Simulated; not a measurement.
## Single-point calculation, with input and output: LuNiC2

System: LuNiC2 (4 atoms in the cell).
Method: DFT, LDA, PAW with the program's default frozen-core files, scalar-relativistic, spin-polarised.

The structure derives from a Materials Project entry. It belongs to a series of runs on one base structure; here: collinear moments, PAW files. Figures and captions count atoms from 1; the log counts them from 0 in places.

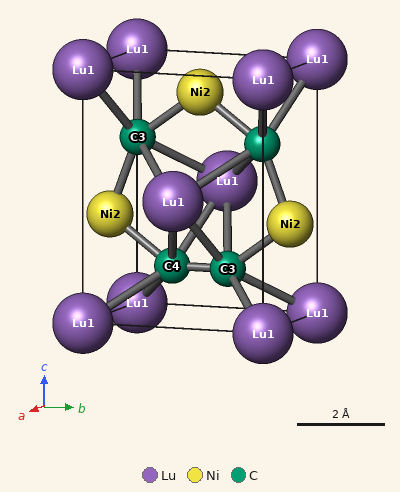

**Figure 1.** The structure as given in the input (ball-and-stick view of the cell 2 times as large as that of the calculation, set on its symmetry axes, seen slightly off an axis; atoms are numbered from 1 in the order of the input). An atom can appear more than once, as a periodic image.

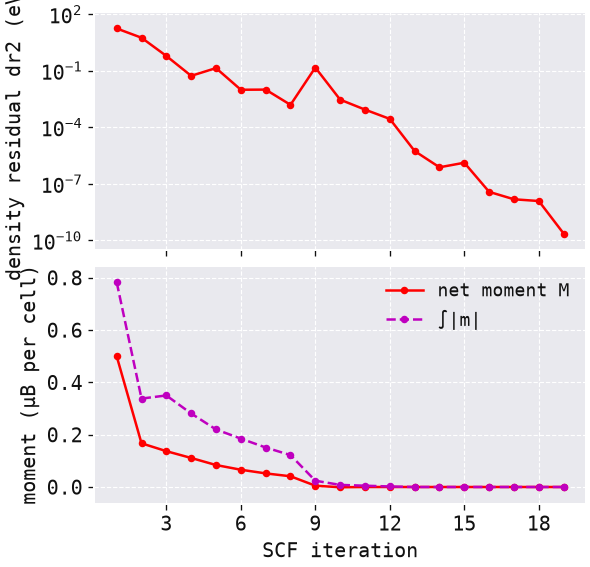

**Figure 2.** Convergence of the self-consistent field: density residual dr2 and magnetic moment against the SCF iteration. The residual falls unevenly and jumps up by a factor of two or more 2 times on the way down. The net moment goes from 0.5 to 0.0 μB per cell, and ∫|m| falls to zero.

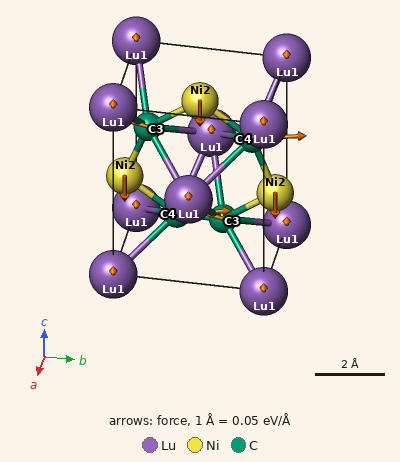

**Figure 3.** Forces on the atoms as orange arrows (ball-and-stick view of the cell 2 times as large as that of the calculation, set on its symmetry axes, seen at an oblique angle; atoms are numbered from 1 in the order of the input). The largest act on C3, C4 (0.08 eV/Å); Ni2 (0.05 eV/Å). The geometry is not a stationary point of this energy.

The input and output of the run follow.

**Input**
```yaml
crystal:
  lattice:
    - [3.44770319, 0.0, 0.0]
    - [0.0, 2.22836484, 2.95699915]
    - [0.0, -2.22836484, 2.95699915]
  atoms:
    - { symbol: Lu, position: [0.0, 0.99823287, 0.99823287] }
    - { symbol: Ni, position: [0.5, 0.38890523, 0.38890523], spin: 1.5 }
    - { symbol: C, position: [0.5, 0.85307206, 0.54479085] }
    - { symbol: C, position: [0.5, 0.54479085, 0.85307206] }
magnetization:
  spin_polarized: true
kpoints:
  mp_grid: { grid: [7, 7, 7] }
scf:
  occupations: { method: fermi_dirac, width: 0.05 }
  lower_state_search: "off"
hamiltonian:
  xc: lda
  pseudopotentials: { kind: paw }
output:
  forces: true
  stress: true
  eigenvalues: true
```

Run as:
```bash
dft run input.yaml --threads 2 --pin off --max-ram 4096MiB --backend cpu --events-out ev --progress --plain --runs-dir out
```

**What the program printed**
```
Engine: dft, aarch64-unknown-linux-gnu
Pseudopotentials: kind: paw
Pseudopotential: Lu, paw, valence charge 25, recommended cutoff 420 eV (normal), Lu.paw
Pseudopotential: Ni, paw, valence charge 18, recommended cutoff 420 eV (normal), Ni.paw
Pseudopotential: C, paw, valence charge 4, recommended cutoff 420 eV (normal), C.paw
Functional definition: SPW92
  exchange = slater_x
  correlation = pw_c
Crystal: 4 atoms, lattice volume = 45.436 Å³
Basis set: ecut = 420 eV, 893 PW (Γ)
Bands: 32, of which v1, the nominal top of the filled ones, is band 26 counted from 1 (25 counted from 0)
Symmetry: 4 space group operations
Space group: Amm2 (ITA 38), of the structure as read, at distance tolerance 3.6e-5 Å
Magnetic group: BNS 38.187 (UNI 285), of the structure as read, at distance tolerance 3.6e-5 Å
k-points: 64 of 343 (time reversal used)
Non-local potential: Lu, projectors of the file, l = 0: 3, l = 1: 2, l = 2: 2, l = 3: 3
Non-local potential: Ni, projectors of the file, l = 0: 3, l = 1: 2, l = 2: 3, l = 3: 1
Non-local potential: C, projectors of the file, l = 0: 2, l = 1: 2, l = 2: 1
PAW form: soft (Blöchl's): semilocal exchange-correlation on the pseudo side does not see the compensation charge
PAW frozen core: Lu, regenerated for the run's functional, and the local potential with it (the file was generated under x = pbe(κ = 0.804, μ = 0.2195149727645171), c = pbe(β = 0.06672455060314922))
PAW frozen core: Ni, regenerated for the run's functional, and the local potential with it (the file was generated under x = pbe(κ = 0.804, μ = 0.2195149727645171), c = pbe(β = 0.06672455060314922))
PAW frozen core: C, regenerated for the run's functional, and the local potential with it (the file was generated under x = pbe(κ = 0.804, μ = 0.2195149727645171), c = pbe(β = 0.06672455060314922))
PAW one-centre angular grid: Lu, 590 points (default); XC on 64 Gauss nodes
PAW one-centre angular grid: Ni, 590 points (default); XC on 64 Gauss nodes
PAW one-centre angular grid: C, 110 points (default); XC on 64 Gauss nodes
Initial density: superposition of atomic densities (chi_scale 0.1, normalization cell, long waves kept (reshape's long-wave potential 0.00 eV rms))
Starting moments: Σ|m| = 1.5 μB on 1 of 4 sites
Initial wavefunctions: pseudopotential atomic-orbital guess
Functional: x = slater, c = lda
SCF iter   1: F=—  HF=-20755.451877 eV  |F-HF|=—  |Δ(HF+E_count)|=         —  Δρ=1.62e-1 (↑1.62e-1 ↓6.79e-2)  dr2=1.74e1  dr2_m=1.18e0  M=0.500 μB ∫|m|=0.783 μB  β_m=0.30  ethr=3.10e-3  ⟨swp⟩=5.6  Hψ=19611  notcnv=0
preconditioner: auto → Kerker (q_TF=auto, 2.781 Å⁻¹)  [metal: Δε(μ)=0.019 eV  Ē_g=13.066 eV  σ=0.050 eV  W_gap=0.10  n_scr=16 (ndim 8)  ℏωp=35.3 eV  f_vac=0.000  D(μ)=2.29/eV (n_scr^D=22)]
spin=Collinear: Kerker preconditioning applied to the charge; magnetization (m = ρ↑ − ρ↓) channel mixes plain (no charge-response kernel on spin).
SCF iter   2: F=—  HF=-20754.588451 eV  |F-HF|=—  |Δ(HF+E_count)|=   8.63e-1  Δρ=1.33e-1 (↑2.77e-2 ↓1.33e-1)  dr2=5.61e0  dr2_m=1.81e0  M=0.167 μB ∫|m|=0.338 μB  β_m=0.30  ethr=3.10e-3  ⟨swp⟩=4.6  Hψ=12193  notcnv=0  defer=134
SCF iter   3: F=—  HF=-20753.981062 eV  |F-HF|=—  |Δ(HF+E_count)|=   6.07e-1  Δρ=5.30e-2 (↑4.91e-2 ↓5.30e-2)  dr2=6.06e-1  dr2_m=8.92e-1  M=0.137 μB ∫|m|=0.350 μB  β_m=0.30  ethr=3.10e-3  ⟨swp⟩=3.0  Hψ=9612  notcnv=0  defer=164
SCF iter   4: F=—  HF=-20753.879844 eV  |F-HF|=—  |Δ(HF+E_count)|=   1.01e-1  Δρ=3.88e-2 (↑3.88e-2 ↓3.51e-2)  dr2=5.35e-2  dr2_m=5.58e-1  M=0.111 μB ∫|m|=0.281 μB  β_m=0.30  ethr=1.19e-3  ⟨swp⟩=3.3  Hψ=9949  notcnv=0  defer=161
SCF iter   5: F=—  HF=-20753.902894 eV  |F-HF|=—  |Δ(HF+E_count)|=   2.30e-2  Δρ=3.74e-2 (↑2.20e-2 ↓3.74e-2)  dr2=1.38e-1  dr2_m=3.58e-1  M=0.084 μB ∫|m|=0.220 μB  β_m=0.30  ethr=1.05e-4  ⟨swp⟩=3.3  Hψ=8831  notcnv=0  defer=161
SCF iter   6: F=—  HF=-20753.909174 eV  |F-HF|=—  |Δ(HF+E_count)|=   6.28e-3  Δρ=2.46e-2 (↑2.46e-2 ↓2.12e-2)  dr2=9.79e-3  dr2_m=2.16e-1  M=0.066 μB ∫|m|=0.185 μB  β_m=0.30  ethr=1.05e-4  ⟨swp⟩=3.0  Hψ=8970  notcnv=0  defer=161
SCF iter   7: F=—  HF=-20753.922800 eV  |F-HF|=—  |Δ(HF+E_count)|=   1.36e-2  Δρ=2.05e-2 (↑2.05e-2 ↓1.57e-2)  dr2=9.96e-3  dr2_m=1.36e-1  M=0.052 μB ∫|m|=0.151 μB  β_m=0.30  ethr=1.92e-5  ⟨swp⟩=2.0  Hψ=7346  notcnv=0  defer=161
Mixer restart at iter 7: flushing history
spin-set hold released at iteration 7 (site moments contracting): the magnetisation degrees of freedom join the quasi-Newton model from the next iteration; the mixer history was flushed
SCF iter   8: F=—  HF=-20753.930021 eV  |F-HF|=—  |Δ(HF+E_count)|=   7.22e-3  Δρ=1.50e-2 (↑1.50e-2 ↓1.39e-2)  dr2=1.55e-3  dr2_m=8.64e-2  M=0.041 μB ∫|m|=0.122 μB  β_m=0.64  ethr=1.92e-5  ⟨swp⟩=1.8  Hψ=5269  notcnv=0  defer=161
SCF iter   9: F=—  HF=-20753.961752 eV  |F-HF|=—  |Δ(HF+E_count)|=   3.17e-2  Δρ=1.33e-2 (↑1.33e-2 ↓8.85e-3)  dr2=1.47e-1  dr2_m=2.07e-3  M=0.005 μB ∫|m|=0.024 μB  β_m=0.46  ethr=3.04e-6  ⟨swp⟩=3.5  Hψ=11681  notcnv=0  defer=161
SCF iter  10: F=—  HF=-20753.943217 eV  |F-HF|=—  |Δ(HF+E_count)|=   1.85e-2  Δρ=1.92e-3 (↑1.36e-3 ↓1.92e-3)  dr2=2.92e-3  dr2_m=1.14e-4  M=-0.001 μB ∫|m|=0.008 μB  β_m=0.48  ethr=3.04e-6  ⟨swp⟩=3.1  Hψ=11428  notcnv=0  defer=161
SCF iter  11: F=—  HF=-20753.943116 eV  |F-HF|=—  |Δ(HF+E_count)|=   1.00e-4  Δρ=1.08e-3 (↑7.30e-4 ↓1.08e-3)  dr2=8.66e-4  dr2_m=5.22e-5  M=-0.000 μB ∫|m|=0.005 μB  β_m=0.59  ethr=3.04e-6  ⟨swp⟩=2.2  Hψ=6920  notcnv=0  defer=154
SCF iter  12: F=—  HF=-20753.943110 eV  |F-HF|=—  |Δ(HF+E_count)|=   6.07e-6  Δρ=5.44e-4 (↑3.96e-4 ↓5.44e-4)  dr2=2.78e-4  dr2_m=6.95e-6  M=-0.000 μB ∫|m|=0.002 μB  β_m=0.63  ethr=1.70e-6  ⟨swp⟩=2.2  Hψ=5767  notcnv=0  defer=154
SCF iter  13: F=—  HF=-20753.943071 eV  |F-HF|=—  |Δ(HF+E_count)|=   3.92e-5  Δρ=6.78e-5 (↑6.78e-5 ↓5.76e-5)  dr2=5.50e-6  dr2_m=4.75e-8  M=0.000 μB ∫|m|=0.000 μB  β_m=0.82  ethr=5.46e-7  ⟨swp⟩=2.0  Hψ=5800  notcnv=0  defer=154
SCF iter  14: F=—  HF=-20753.943073 eV  |F-HF|=—  |Δ(HF+E_count)|=   2.18e-6  Δρ=1.91e-5 (↑1.91e-5 ↓1.80e-5)  dr2=7.56e-7  dr2_m=4.77e-8  M=0.000 μB ∫|m|=0.000 μB  β_m=0.91  ethr=1.08e-8  ⟨swp⟩=2.6  Hψ=7471  notcnv=0  defer=154
SCF iter  15: F=—  HF=-20753.943073 eV  |F-HF|=—  |Δ(HF+E_count)|=   1.51e-7  Δρ=3.15e-5 (↑3.15e-5 ↓3.12e-5)  dr2=1.32e-6  dr2_m=1.18e-10  M=-0.000 μB ∫|m|=0.000 μB  β_m=0.91  ethr=1.48e-9  ⟨swp⟩=3.4  Hψ=9696  notcnv=0  defer=154
iter 16 did not close the SCF: its close was put off for a magnetic moment that had not settled (scf_convergence_deferred on its scf_iter line)
SCF iter  16: F=-20753.943073 eV  HF=-20753.943073 eV  |F-HF|=3.04e-8  |Δ(HF+E_count)|=   1.32e-7  Δρ=5.48e-6 (↑4.18e-6 ↓5.48e-6)  dr2=3.77e-8  dr2_m=2.69e-10  M=-0.000 μB ∫|m|=0.000 μB  β_m=0.96  ethr=1.96e-10  ⟨swp⟩=13.0  Hψ=25489  notcnv=0
iter 17 did not close the SCF: its close was put off for a magnetic moment that had not settled (scf_convergence_deferred on its scf_iter line)
SCF iter  17: F=-20753.943073 eV  HF=-20753.943073 eV  |F-HF|=1.17e-8  |Δ(HF+E_count)|=   5.68e-9  Δρ=3.60e-6 (↑3.60e-6 ↓2.51e-6)  dr2=1.52e-8  dr2_m=1.56e-10  M=-0.000 μB ∫|m|=0.000 μB  β_m=0.98  ethr=7.40e-11  ⟨swp⟩=3.2  Hψ=17743  notcnv=0
iter 18 did not close the SCF: its close was put off for a magnetic moment that had not settled (scf_convergence_deferred on its scf_iter line)
SCF iter  18: F=-20753.943073 eV  HF=-20753.943073 eV  |F-HF|=1.18e-8  |Δ(HF+E_count)|=   1.35e-9  Δρ=3.45e-6 (↑3.45e-6 ↓2.72e-6)  dr2=1.23e-8  dr2_m=5.93e-11  M=-0.000 μB ∫|m|=0.000 μB  β_m=0.99  ethr=2.97e-11  ⟨swp⟩=3.0  Hψ=15137  notcnv=0
SCF iter  19: F=-20753.943073 eV  HF=-20753.943073 eV  |F-HF|=2.26e-10  |Δ(HF+E_count)|=   1.33e-9  Δρ=5.41e-7 (↑5.41e-7 ↓3.56e-7)  dr2=2.32e-10  dr2_m=4.18e-12  M=-0.000 μB ∫|m|=0.000 μB  ethr=2.40e-11  ⟨swp⟩=3.0  Hψ=14465  notcnv=0
WARN: the starting moments were not kept: the SCF closed with an absolute magnetisation of 1.0e-6 μB, where they sum to 1.5 μB in size (1 site). That is at most 0.1 of that sum. Measured as dr2_m measures the in/out step, that magnetisation stands 1.4e-12 eV from none, at or under the dr2_threshold of 1.0e-7 eV: it is no larger than a step whose dr2_m would equal this threshold. The system may hold no moment; this SCF shows only that its start led to no more than that. To try another start: raise the starting moments (crystal.atoms[].spin, magnetization.per_species, magnetization.initial_magnetization, or on a non-collinear deck that types none of these the spinor_matrix: blocks that start its atoms; where the total moment is fixed, keep their sum and leave initial_magnetization as it is; typed ones take the place of any that the run laid by itself, positive ones on a crystal's lanthanoids without a Hubbard term where scf.initial_density.shell_occupations: [] is typed) or, if the notice of its spin-set hold's release reads "site moments contracting" or "site moments show no strong build", lengthen the hold (scf.mixing.spin_hold: { on: { confirm: 4 } }). Each may lead to a state that holds a moment. A second SCF, from the converged charge density, with the starting moments and any scf.initial_density.shell_occupations laid on it anew, would have followed, and was not run: the deck does not ask for one (magnetization.retry_lost_moments is false, the default). To let it run, set magnetization.retry_lost_moments: true and run the deck again, where that key's refused combinations let it; where memory then withholds it, that run's warning says so.
SCF 1 converged in 19 iterations: F = -20753.943073 eV  dr2 = 2.32e-10
  greatest PAW one-centre occupation: 1.001 electrons in one spin orbital (limit 2), on the Ni atom at site 1 (counted from 0), in its partial waves of l = 1
SCF converged after 19 iterations
Magnetization: -0.0000 μB (25.5000 up, 25.5000 down)
Absolute magnetization: 0.0000 μB (∫|ρ↑−ρ↓|, with the PAW one-centre terms)
Spin contamination: 0.0000 ħ² per cell (⟨S²⟩ above its minimum at these occupations)
Per-site moments (μB) at R_I (Å): [(1.4222580598763942e-8, 1.0578613314700311), (-6.060260260837626e-7, 0.7868032991632538), (3.109616373839226e-8, 0.5667444825872413), (3.1096163556181505e-8, 0.5667444825872413)]
Free energy (F): -20753.943073 eV
Harris-Foulkes:  -20753.943073 eV  (|F-HF|=2.26e-10)
Internal energy: -20753.935927 eV  (E = F + TS)
E sigma→0 (E₀):  -20753.939500 eV
Entropy (-TS):   -0.007146 eV (-1.786 meV/atom)
Fermi energy:    16.641098 eV
--- Per-component energies (eV) ---
  E_band       = -198.785525
  E_kinetic    = 884.792407
  E_local      = -10329.927797  (includes V_loc(G=0)·N_el)
  E_nonlocal   = 1277.663344
  E_hartree    = 4323.992098
  E_xc         = -399.349087
  E_vxc        = -489.925846  (∫ρ·V_xc dr)
  E_paw        = -8879.193912  (= ΣΔE_a)
  E_vpaw       = -189.371350  (= ΣTr[D̂ρ^β])
  E_aug_tail   = 0.000518  (compensation charges beyond the density's cutoff)
  E_ewald      = -7634.791918
  E_core_change = 2.878420  (= ΣΔE_core)
  E_smearing   = -0.007146  (= −TS)
  E_closure    = 0.000000  (closes the sum)
  Σ components = -20753.943073   (vs F -20753.943073, Δ=0.00e0)
--- Forces (eV/Å), atoms counted from 1 ---
  atom   1  Lu     0.00000000    -0.00000000     0.01478768
  atom   2  Ni     0.00000000     0.00000000    -0.04626592
  atom   3  C      0.00000000    -0.08136571     0.01573974
  atom   4  C      0.00000000     0.08136571     0.01573974
  max |Σ_I F_I| component: 1.23e-6 eV/Å
--- Stress (GPa, compression-positive) ---
       -6.994757       0.000000      -0.000000
        0.000000      -8.192581      -0.000000
       -0.000000      -0.000000      -8.985961
  P = ⅓ Tr σ = -8.0578 GPa (-80.578 kbar)
--- Band table (eV; the first three rows and the last of 128) ---
  k-point 0 ↑: bands = ["-86.6994", "-47.7434", "-47.6840", "-47.1705", "-39.4970", "-10.2279", "-10.1638", "-10.1411", "0.5117", "7.9996", "9.3631", "10.8175", "11.4735", "11.5878", "11.6107", "11.6680", "11.6944", "11.7273", "11.9587", "12.8356", "12.8943", "13.8681", "14.2360", "14.4045", "15.2495", "16.9750", "17.0950", "18.7702", "20.5782", "20.7078", "21.1509", "21.9055"]
  k-point 1 ↑: bands = ["-86.6994", "-47.7434", "-47.6841", "-47.1704", "-39.4961", "-10.2243", "-10.1918", "-10.1496", "0.6401", "7.6803", "9.5477", "10.9890", "11.4484", "11.5812", "11.6219", "11.6676", "11.6947", "11.7261", "12.0011", "12.6643", "13.0170", "13.9156", "13.9206", "14.2516", "15.0497", "16.9312", "17.6745", "18.6973", "20.5179", "20.6632", "21.2891", "22.3205"]
  k-point 2 ↑: bands = ["-86.6993", "-47.7436", "-47.6843", "-47.1704", "-39.4941", "-10.2718", "-10.2162", "-10.1500", "0.9476", "7.0976", "9.9209", "11.2239", "11.3842", "11.5731", "11.6512", "11.6639", "11.6992", "11.7255", "12.0433", "12.3355", "13.0794", "13.3244", "13.9831", "14.3422", "14.8391", "16.8828", "18.4613", "18.5114", "20.6449", "20.7258", "21.5308", "22.0513"]
  k-point 63 ↓: bands = ["-86.6993", "-47.7437", "-47.6847", "-47.1721", "-39.4782", "-10.5135", "-10.2772", "-10.2201", "1.5128", "7.8869", "9.3739", "10.6166", "10.9947", "11.6323", "11.6493", "11.6683", "11.6723", "11.6753", "11.6932", "11.7281", "12.8378", "13.1265", "14.1639", "14.5803", "15.0084", "16.0909", "18.2461", "20.5747", "21.9879", "22.5597", "22.5901", "23.2335"]
```

**Key numbers**

- outcome: converged
- space group (tolerance 0.01 Å): Amm2 (38)
- electrons treated: 51
- free energy: −20753.9431 eV
- Fermi energy: 16.641 eV
- net moment of the cell: 0.00 μB
- integrated absolute moment: 0.00 μB
- pressure: −8.06 GPa
- largest force (length of the vector): 0.083 eV/Å
- hardware: 2 threads of Arm Neoverse V2, 24 GiB of memory available, shared host
- wall time: 23 s (CPU time 44 s)
- peak memory: 0.45 GiB

**Remarks**

Warnings of the run: some starting moments were not kept. The cell is under a tension of 8.1 GPa at this level, so it is not at its equilibrium volume.
